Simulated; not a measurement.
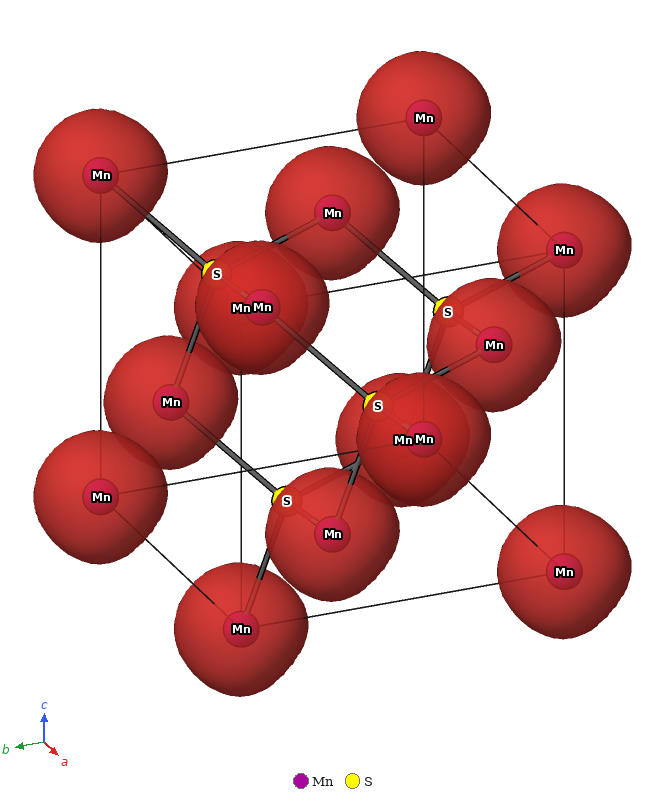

*MnS. Isosurfaces of the spin density (up minus down) at +0.2 (red) and −0.2 e/Å³ (blue), seen at an oblique angle. Sticks mark near contacts.*

Space group F-43m; a structure from a database of computed crystals, not necessarily the ambient phase; computed pressure about 41 GPa in this cell; spin-polarised.

All numbers below come from an electronic-structure code Kohn-Sham DFT of a periodic cell, r2SCANh, built-in PAW.

In a PAW calculation such maps are meaningful between the atoms, not at the nuclei.

> Where is the spin, and how is it ordered?

The spin density sits on Mn: +3.6 μB (×4) in one cell of 8 atoms, with smaller moments on S (up to +0.07 μB): parallel moments, as they must be, since the calculation's own cell holds one magnetic site. The cell of the calculation (2 atoms) carries 4.3 μB of net spin moment. Only one sign reaches the isovalue.

Cost: the r2SCANh single point behind this (2 atoms in its input) took 28 s (wall time) on 2 threads of Arm Neoverse V2, with a peak memory of 0.8 GiB. The host was shared, and the program was a development build.
